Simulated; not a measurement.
# Decaying states in the gap of LiHF2

Aim: the decay constants that govern tunnelling through LiHF2.

Method: PBE DFT, plane waves, PAW files, in the first sound run; inputs show where later runs differ.

### 1. The starting structure

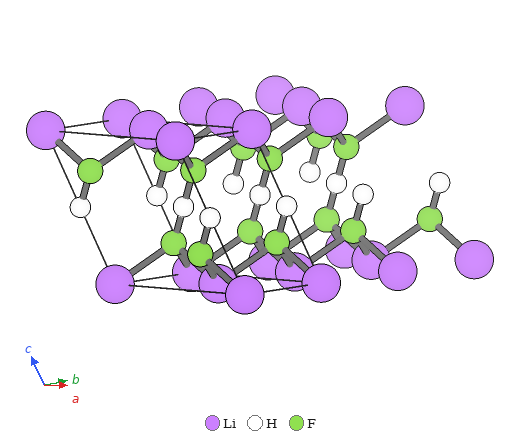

The cell as given, from a free direction (lithium purple, hydrogen white, fluorine green). 1×3×1 cells are drawn. This picture shows the conventional cell, with its axes. Some periodic images of atoms are drawn too.

### 2. The bulk crystal and its band edges

The energy window and the wavevectors of the next steps follow from the band edges, so these are searched first, off the mesh as well.

input.yaml reads:

```yaml
crystal:
  lattice:
    - [2.547496, -1.534899, 0.0]
    - [2.547496, 1.534899, 0.0]
    - [-2.526944, 0.0, 4.20152]
  atoms:
    - { symbol: Li, position: [0.0, 0.0, 0.0] }
    - { symbol: H, position: [0.0, 0.0, 0.5] }
    - { symbol: F, position: [0.209803, 0.209803, 0.750702] }
    - { symbol: F, position: [0.790197, 0.790197, 0.249298] }
kpoints:
  mp_grid: { grid: [9, 9, 5] }
  band_path: { path: [VBM, CBM], npoints: 30 }
scf:
  occupations: { method: fixed }
hamiltonian:
  xc: pbe
output:
  eigenvalues: true
```

The run is started by

```
$ dft run input.yaml --threads 2 --pin off --max-ram 4096MiB --backend cpu --events-out ev --progress --plain --runs-dir out
```

Numbers of over 12 decimals in the logs are rounded to 6 here.

Output:

```text
Engine: dft, aarch64-unknown-linux-gnu
Pseudopotentials: kind: paw
Pseudopotential: Li, paw, valence charge 3, recommended cutoff 420 eV (normal), Li.paw
Pseudopotential: H, paw, valence charge 1, recommended cutoff 420 eV (normal), H.paw
Pseudopotential: F, paw, valence charge 7, recommended cutoff 420 eV (normal), F.paw
Functional definition: PBE
  parameter kappa = 0.804
  parameter beta = 0.066725
  exchange = pbe_x(kappa = kappa, mu = beta*pi^2/3)
  correlation = pbe_c(beta = beta)
Crystal: 4 atoms, lattice volume = 32.857 Å³
Basis set: ecut = 420 eV, 637 PW (Γ)
Bands: 13, of which v1, the nominal top of the filled ones, is band 9 counted from 1 (8 counted from 0)
Symmetry: 4 space group operations
Space group: C2/m (ITA 12), of the structure as read, at distance tolerance 3.2e-5 Å
k-points: 115 of 405
Non-local potential: Li, projectors of the file, l = 0: 3, l = 1: 2, l = 2: 1
Non-local potential: H, projectors of the file, l = 0: 2, l = 1: 1
Non-local potential: F, projectors of the file, l = 0: 2, l = 1: 2, l = 2: 1
PAW form: soft (Blöchl's): semilocal exchange-correlation on the pseudo side does not see the compensation charge
PAW one-centre angular grid: Li, 110 points (default); XC on 64 Gauss nodes
PAW one-centre angular grid: H, 110 points (default); XC on 64 Gauss nodes
PAW one-centre angular grid: F, 110 points (default); XC on 64 Gauss nodes
Initial density: superposition of atomic densities (neutral atoms: chi_scale 0, normalization atom), corrected by the library's trained network
Initial wavefunctions: pseudopotential atomic-orbital guess
Functional: x = pbe(κ = 0.804, μ = 0.219515), c = pbe(β = 0.066725)
SCF iter   1: F=—  HF=-1840.937110 eV  |F-HF|=—  |Δ(HF+E_count)|=         —  Δρ=1.15e-3  dr2=1.31e-4  ethr=1.77e-3  ⟨swp⟩=4.0  Hψ=7361  notcnv=0  defer=148
preconditioner: auto → none  [insulator: Δε(μ)=8.534 eV  Ē_g=21.101 eV  n_scr=4 (ndim 8)  ℏωp=25.9 eV  f_vac=0.058  ε∞_Penn≈2.5]
SCF iter   2: F=—  HF=-1840.938016 eV  |F-HF|=—  |Δ(HF+E_count)|=   9.06e-4  Δρ=5.98e-4  dr2=2.99e-5  ethr=7.27e-7  ⟨swp⟩=2.0  Hψ=3369  notcnv=0  defer=230
SCF iter   3: F=—  HF=-1840.938340 eV  |F-HF|=—  |Δ(HF+E_count)|=   3.24e-4  Δρ=2.66e-4  dr2=1.16e-5  ethr=1.66e-7  ⟨swp⟩=2.0  Hψ=2645  notcnv=0  defer=230
SCF iter   4: F=—  HF=-1840.938350 eV  |F-HF|=—  |Δ(HF+E_count)|=   9.86e-6  Δρ=3.65e-5  dr2=1.53e-7  ethr=6.46e-8  ⟨swp⟩=2.0  Hψ=2202  notcnv=0  defer=230
iter 5 did not close the SCF: its close was put off for the readings that it lacked (scf_convergence_deferred on its scf_iter line)
SCF iter   5: F=-1840.938350 eV  HF=-1840.938350 eV  |F-HF|=4.25e-9  |Δ(HF+E_count)|=   2.26e-7  Δρ=5.27e-6  dr2=5.07e-9  ethr=8.51e-10  ⟨swp⟩=2.6  Hψ=2621  notcnv=0  defer=230
SCF iter   6: F=-1840.938350 eV  HF=-1840.938350 eV  |F-HF|=4.76e-10  |Δ(HF+E_count)|=   5.30e-9  Δρ=1.04e-6  dr2=1.18e-10  ethr=2.82e-11  ⟨swp⟩=3.7  Hψ=6283  notcnv=0
SCF 1 converged in 6 iterations: F = -1840.938350 eV  dr2 = 1.18e-10
  greatest PAW one-centre occupation: 1.000 electrons in one spin orbital (limit 2), on the Li atom at site 0 (counted from 0), in its partial waves of l = 0
NSCF: frozen V_eff on 68 k-points
NSCF: frozen V_eff on 68 k-points
[...]
SCF converged after 6 iterations
Free energy (F): -1840.938350 eV
Harris-Foulkes:  -1840.938350 eV  (|F-HF|=4.76e-10)
Internal energy: -1840.938350 eV  (E = F + TS)
E sigma→0 (E₀):  -1840.938350 eV
Fermi energy:    -0.920734 eV
--- Per-component energies (eV) ---
  E_band       = -196.866373
  E_kinetic    = 450.077327
  E_local      = -1341.655274  (includes V_loc(G=0)·N_el)
  E_nonlocal   = 115.423919
  E_hartree    = 478.158003
  E_xc         = -180.032838
  E_vxc        = -230.946197  (∫ρ·V_xc dr)
  E_paw        = -423.112506  (= ΣΔE_a)
  E_vpaw       = -146.085794  (= ΣTr[D̂ρ^β])
  E_aug_tail   = 0.003373  (compensation charges beyond the density's cutoff)
  E_ewald      = -939.800354
  E_smearing   = -0.000000  (= −TS)
  E_closure    = -0.000000  (closes the sum)
  Σ components = -1840.938350   (vs F -1840.938350, Δ=0.00e0)
--- Band table (eV; the first three rows and the last of 115) ---
  k-point 0: bands = [... 5 lower, -1.2468, -1.1609, -1.1383, -1.0084, 7.6127, 11.9685, 16.8524, 18.1043]
  k-point 1: bands = [... 5 lower, -1.3533, -1.2663, -1.0887, -1.0332, 8.0226, 11.7679, 16.7477, 18.2290]
  k-point 2: bands = [... 5 lower, -1.4436, -1.3333, -1.0471, -0.9445, 8.6979, 11.5210, 16.2666, 18.3426]
  k-point 114: bands = [... 5 lower, -2.5287, -1.9028, -1.6253, -1.3527, 11.6589, 13.9265, 15.4593, 16.3460]
```

Elapsed: 7.8 s, on 2 threads of Arm Neoverse N1, shared host; peak memory 0.29 GiB; 11 s of CPU time.

Numbers from this step:

- free energy: -1840.9383 eV
- Fermi energy: -0.9207 eV
- gap on the k-mesh: 8.533 eV
- gap on path: 8.530 eV, by band count; negative where bands overlap
- direct gap on path: 8.621 eV
- edge places on path: 0, 0.8776 1/A along the path

The electronic bands at the labelled points (eV, zero at the Fermi level (highest filled level under fixed occupations); # counts the bands kept):

```tsv
point	#3	#4	#5	#6
VBM	-0.71	-0.69	-0.23	0.00
CBM	-0.33	-0.24	-0.22	-0.09
```

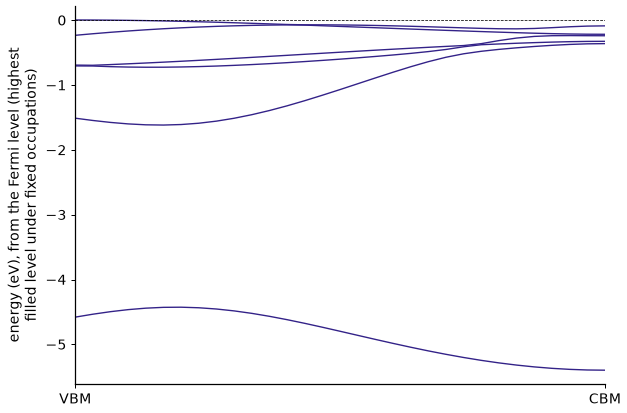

Electronic bands along the path.

The searched edges give 8.53 eV, against 8.53 eV on the mesh.

### 3. Complex bands, plane (010), k-mesh 14×14×14

This step: PBE DFT, plane waves, PAW files; complex bands by layer matching along the plane's normal.

The same crystal is laid in a cell whose first two vectors span the (010) plane (indices of the standard conventional cell, whose axes can be ordered otherwise than in the bulk input). At fixed energy and wavevector in the plane the solver finds all kz, real and complex. A few wavevectors are listed, (0, 0), (-0.3906, 0.3177) and (0.5, 0) in units of the plane's reciprocal vectors; the slowest state needn't be among them.

input.yaml reads:

```yaml
crystal:
  lattice:
    - [4.9028783678, 0.0, 0.0]
    - [2.2769189826, 4.3661517137, 0.0]
    - [-1.3129796926, 2.1830758569, 1.534899]
  atoms:
    - { symbol: Li, position: [0.0, 0.0, 0.0] }
    - { symbol: H, position: [0.5, 0.0, 0.0] }
    - { symbol: F, position: [0.459101, 0.790197, 0.0] }
    - { symbol: F, position: [0.540899, 0.209803, 0.0] }
kpoints:
  mp_grid: { grid: [14, 14, 14] }
scf:
  occupations: { method: fixed }
hamiltonian:
  xc: pbe
output:
  eigenvalues: true
  transmission:
    leads: [[0, 0]]
    kpoints: [[0.0, 0.0], [-0.3906, 0.3177], [0.5, 0.0]]
    e_range: [-1.0, 9.53]
    de: 0.26
```

Output:

```text
[...]
Crystal: 4 atoms, lattice volume = 32.857 Å³
Basis set: ecut = 420 eV, 637 PW (Γ)
Bands: 13, of which v1, the nominal top of the filled ones, is band 9 counted from 1 (8 counted from 0)
Symmetry: 4 space group operations
[...]
k-points: 744 of 2744
[...]
SCF iter   1: F=—  HF=-1840.937175 eV  |F-HF|=—  |Δ(HF+E_count)|=         —  Δρ=1.16e-3  dr2=1.32e-4  ethr=1.77e-3  ⟨swp⟩=4.0  Hψ=47522  notcnv=0  defer=957
[...]
SCF iter   6: F=-1840.938412 eV  HF=-1840.938412 eV  |F-HF|=4.62e-10  |Δ(HF+E_count)|=   5.19e-9  Δρ=9.80e-7  dr2=1.08e-10  ethr=2.71e-11  ⟨swp⟩=3.7  Hψ=40548  notcnv=0
SCF 1 converged in 6 iterations: F = -1840.938412 eV  dr2 = 1.08e-10
[...]
transmission: 2 of 6 steps passed
transmission: 4 of 6 steps passed
transmission: 6 of 6 steps passed
SCF converged after 6 iterations
Free energy (F): -1840.938412 eV
[...]
Internal energy: -1840.938412 eV  (E = F + TS)
E sigma→0 (E₀):  -1840.938412 eV
Fermi energy:    -0.919398 eV
[...]
--- Band table (eV; the first three rows and the last of 744) ---
  k-point 0: bands = [... 5 lower, -1.2467, -1.1609, -1.1383, -1.0083, 7.6128, 11.9686, 16.8526, 18.1044]
  k-point 1: bands = [... 5 lower, -1.3723, -1.2984, -1.2147, -1.0140, 8.0308, 12.4050, 16.6901, 17.6154]
  k-point 2: bands = [... 5 lower, -1.8069, -1.4558, -1.3502, -1.0510, 9.0761, 13.4889, 16.0465, 17.3181]
  k-point 743: bands = [... 5 lower, -2.4534, -1.6310, -1.5996, -1.5812, 11.3551, 13.9399, 15.4762, 16.6072]
--- Transmission ---
  basis      : 193 plane waves across, 2 finite elements along
  points     : 3, as listed
  energies   : 41 from -1.000000 to 9.400000 eV about the Fermi level, 0.260000 eV apart; the leads are filled to 4.266122 eV, and channels, transmission and decay are at 4.200000 eV
  crystal 0  : Li1H1F2, at the sites [0, 0], period 1.5349 Å: whole cells are its period
    offset         : up to 0.0000 Å between an atom of the period and one for which it stands
    channels       : 0.000000e0 a spin
    conductance    : none, the energies end too early or step too widely for 300 K: set another output.transmission.e_range or a lower de, or, where they end at an eighth of basis.ecutwfc, a higher one
    slowest decay  : 0.6593 /Å at (0.0000, 0.0000)
```

Run time: 56 s. Hardware: 2 threads; peak memory 0.51 GiB.

This step gave:

```yaml
free_energy: -1840.9384 eV
fermi_energy: -0.9194 eV
gap_on_the_k_mesh: 8.532 eV
level_to_which_the_leads_are_filled: 4.266 eV from the Fermi level
decay_constant_at_the_filling_level_zone_centre: 0.6593 Å⁻¹
decay_constant_at_the_filling_level_slowest_listed_point: 0.6593 Å⁻¹
```

K parallel (0, 0); values up to 1.5 1/Å, a degenerate pair printed once or twice; energies at which all values exceed this have no row. Im kz of the slowest decaying states against energy, zero at the highest filled level on the SCF mesh:

```tsv
energy (eV)	decay 1 (Å⁻¹)	decay 2 (Å⁻¹)	decay 3 (Å⁻¹)	decay 4 (Å⁻¹)
-1.00	0.343	0.909	1.19	1.25
0.04	0.247	0.315	0.359	0.670
1.08	0.534	0.597	0.603	0.782
2.12	0.622	0.710	0.716	0.843
2.90	0.653	0.757	0.766	0.871
3.94	0.662	0.792	0.805	0.891
4.98	0.640	0.805	0.821	0.899
6.02	0.585	0.802	0.821	0.895
7.06	0.483	0.784	0.805	0.883
8.10	0.281	0.750	0.775	0.861
8.88	0.713	0.741	0.839	1.20
```

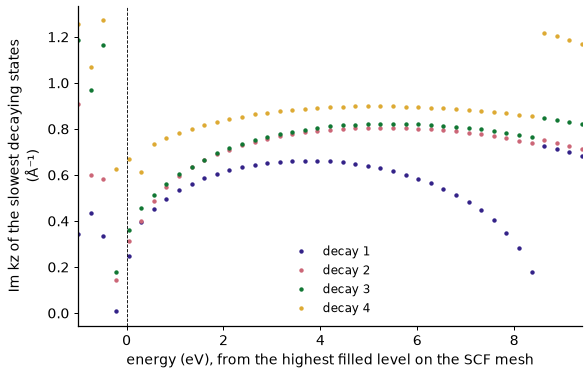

Im kz of the slowest decaying states, plotted against energy.

K parallel (-0.3906, 0.3177); values up to 1.5 1/Å, a degenerate pair printed once or twice; energies at which all values exceed this have no row. Table of Im kz of the slowest decaying states by energy, zero at the highest filled level on the SCF mesh:

```tsv
energy (eV)	decay 1 (Å⁻¹)	decay 2 (Å⁻¹)	decay 3 (Å⁻¹)	decay 4 (Å⁻¹)
-1.00	0.292	0.548	1.40	1.43
0.04	0.142	0.443	0.572	0.707
1.08	0.580	0.624	0.816	0.993
2.12	0.694	0.706	0.848	0.947
2.90	0.733	0.740	0.875	0.959
3.94	0.754	0.763	0.899	0.971
4.98	0.750	0.768	0.910	0.974
6.02	0.727	0.756	0.907	0.969
7.06	0.681	0.728	0.890	0.956
8.10	0.606	0.681	0.860	0.934
8.88	0.519	0.629	0.825	0.913
```

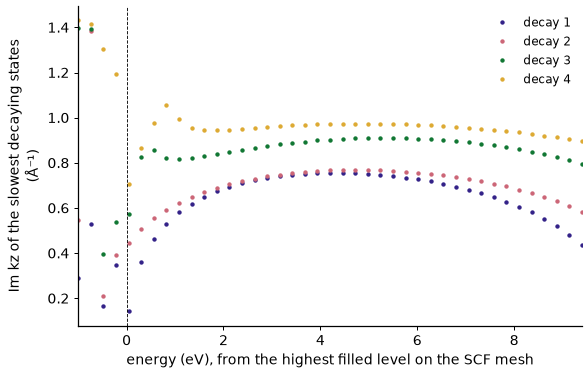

Im kz of the slowest decaying states against energy.

K parallel (0.5, 0); values up to 1.5 1/Å, a degenerate pair printed once or twice; energies at which all values exceed this have no row. The Im kz of the slowest decaying states by energy, zero at the highest filled level on the SCF mesh:

```tsv
energy (eV)	decay 1 (Å⁻¹)	decay 2 (Å⁻¹)	decay 3 (Å⁻¹)	decay 4 (Å⁻¹)
-1.00	0.0832	0.204	0.520	0.956
0.04	0.276	0.688	0.795	0.951
1.08	0.605	0.830	1.03	1.28
2.12	0.725	0.868	1.15	1.40
2.90	0.776	0.885	1.21	1.44
3.94	0.815	0.895	1.25	1.38
4.98	0.833	0.891	1.32	-
6.02	0.834	0.875	1.31	1.46
7.06	0.816	0.848	1.28	1.42
8.10	0.768	0.815	1.21	1.42
8.88	0.704	0.787	1.14	1.41
```

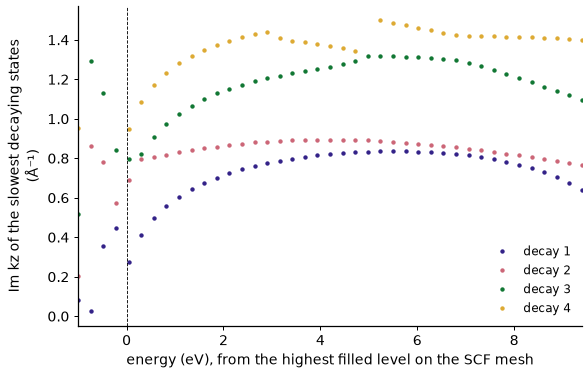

Im kz of the slowest decaying states against energy.

At the listed wavevectors the last open channel is at -0.22 eV and the next at +8.62 eV on the grid. At +4.20 eV, the grid energy nearest the filling level (the middle of the gap on the SCF mesh), the slowest state at the listed wavevectors decays with κ = 0.659 Å⁻¹, its amplitude falling by e over 1.5 Å. Through 1 nm of this crystal that state's transmission falls by exp(−2 × 0.659 Å⁻¹ × 10 Å) = 1.9e-6.

### 4. Decay over the two-dimensional zone

The listed points could miss the slowest state, so one energy near mid-gap is solved on a mesh of 20×20.

Edit input.yaml of step 3 so:

```diff
@@ -18,6 +18,2 @@
   eigenvalues: true
-  transmission:
-    leads: [[0, 0]]
-    kpoints: [[0.0, 0.0], [-0.3906, 0.3177], [0.5, 0.0]]
-    e_range: [-1.0, 9.53]
-    de: 0.26
+  transmission: { leads: [[0, 0]], kmesh: [20, 20], e_range: [4.27, 4.28], de: 0.05 }
```

Output:

```text
[...]
Crystal: 4 atoms, lattice volume = 32.857 Å³
Basis set: ecut = 420 eV, 637 PW (Γ)
Bands: 13, of which v1, the nominal top of the filled ones, is band 9 counted from 1 (8 counted from 0)
Symmetry: 4 space group operations
[...]
k-points: 744 of 2744
[...]
SCF iter   1: F=—  HF=-1840.937175 eV  |F-HF|=—  |Δ(HF+E_count)|=         —  Δρ=1.16e-3  dr2=1.32e-4  ethr=1.77e-3  ⟨swp⟩=4.0  Hψ=47522  notcnv=0  defer=957
[...]
SCF iter   6: F=-1840.938412 eV  HF=-1840.938412 eV  |F-HF|=4.62e-10  |Δ(HF+E_count)|=   5.19e-9  Δρ=9.80e-7  dr2=1.08e-10  ethr=2.71e-11  ⟨swp⟩=3.7  Hψ=40548  notcnv=0
SCF 1 converged in 6 iterations: F = -1840.938412 eV  dr2 = 1.08e-10
[...]
transmission: 48 of 404 steps passed
transmission: 88 of 404 steps passed
[...]
transmission: 404 of 404 steps passed
SCF converged after 6 iterations
Free energy (F): -1840.938412 eV
[...]
Internal energy: -1840.938412 eV  (E = F + TS)
E sigma→0 (E₀):  -1840.938412 eV
Fermi energy:    -0.919398 eV
[...]
--- Band table (eV; the first three rows and the last of 744) ---
  k-point 0: bands = [... 5 lower, -1.2467, -1.1609, -1.1383, -1.0083, 7.6128, 11.9686, 16.8526, 18.1044]
  k-point 1: bands = [... 5 lower, -1.3723, -1.2984, -1.2147, -1.0140, 8.0308, 12.4050, 16.6901, 17.6154]
  k-point 2: bands = [... 5 lower, -1.8069, -1.4558, -1.3502, -1.0510, 9.0761, 13.4889, 16.0465, 17.3181]
  k-point 743: bands = [... 5 lower, -2.4534, -1.6310, -1.5996, -1.5812, 11.3551, 13.9399, 15.4762, 16.6072]
--- Transmission ---
  basis      : 193 plane waves across, 2 finite elements along
  points     : 202, standing for a mesh of 20 x 20
  energies   : 1 from 4.270000 to 4.270000 eV about the Fermi level; the leads are filled to 4.266122 eV, and channels, transmission and decay are at 4.270000 eV
  crystal 0  : Li1H1F2, at the sites [0, 0], period 1.5349 Å: whole cells are its period
[...]
channels       : 0.000000e0 a spin
    conductance    : none, crystal 0 has no channel at the energies, or these end too early or step too widely for 300 K: set another output.transmission.e_range or a lower de, or, where they end at an eighth of basis.ecutwfc, a higher one
    slowest decay  : 0.6582 /Å at (0.0000, 0.0000)
```

It took 2.8 min on 2 threads; peak memory 0.51 GiB; 4.8 min of CPU time.

Numbers from this step:

```
least decay constant on the mesh : 0.6582 Å⁻¹
```

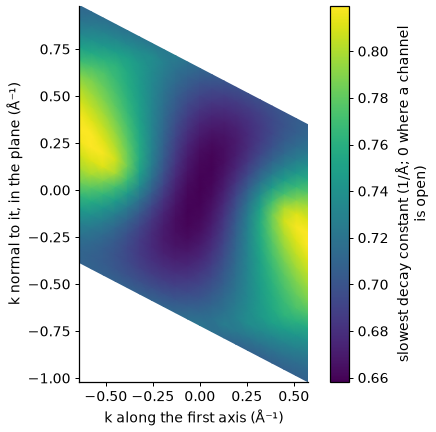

Slowest decay constant (1/Å; 0 where a channel is open) over k1 and k2. At 4.2700 eV from the Fermi level.

The least value on the mesh is 0.658 Å⁻¹ at +4.27 eV. At that energy the listed points give about 0.658 Å⁻¹ by interpolation, so the mesh holds no clearly slower state.

[end of part 1 of 3]

[Logs are printed without paths, hosts, clocks, repeated set-up lines and the standing remarks that a program may print on its own settings, such as how far it seeks lower states.]

[Hosts, paths, dates, database ids (printed as entryN), source tags and the programs' standing remarks are cut or masked in the printed files.]
